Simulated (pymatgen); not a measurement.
# RbSb₂ with part of its Rb replaced by K

RbSb₂ in the monoclinic space group C2/m, a = 14.140 Å, b = 4.202 Å, c = 8.723 Å and β = 105.5° (computed by DFT). Kinematic patterns for Cu Kα radiation (1.5418 Å), with 20 %, 30 % and 50 % of the Rb atoms replaced at random by K. Each pattern is scaled to its strongest line.

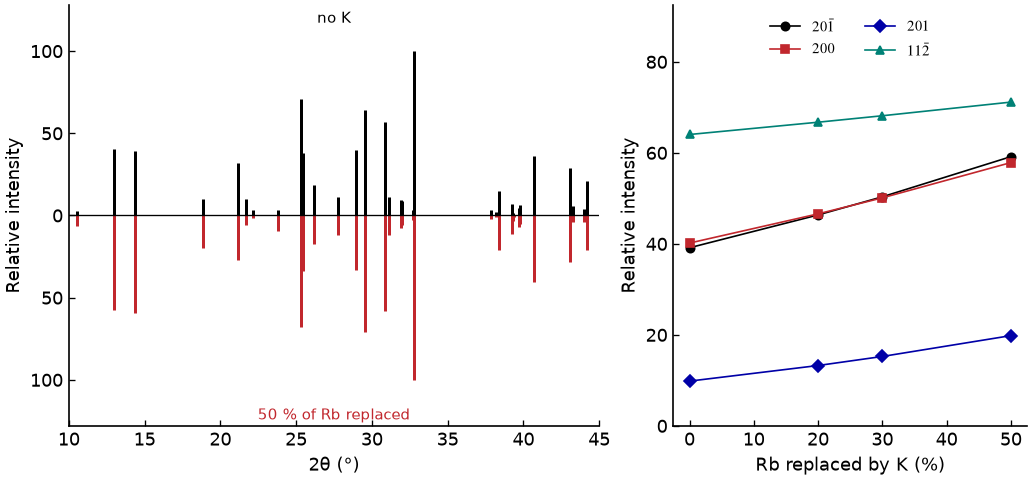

(201̄) at 14.38° changes most, from 39 % of the strongest line to 59 %. K has 19 electrons, Rb 37, so the site scatters X-rays less strongly, and lines in which it adds to or cancels the other atoms grow or fade. The cell was kept fixed, so the lines stay where they are; in a real solid solution the lattice constants would change too and shift them. The structure is taken as given: this run doesn't tell whether it is the form that the compound takes at room conditions.

Measured cost of the runs behind these results (pymatgen, X-ray powder pattern, RbSb2): 4 runs, 1.3 s each, on 1 thread of Arm Neoverse V2, shared host.
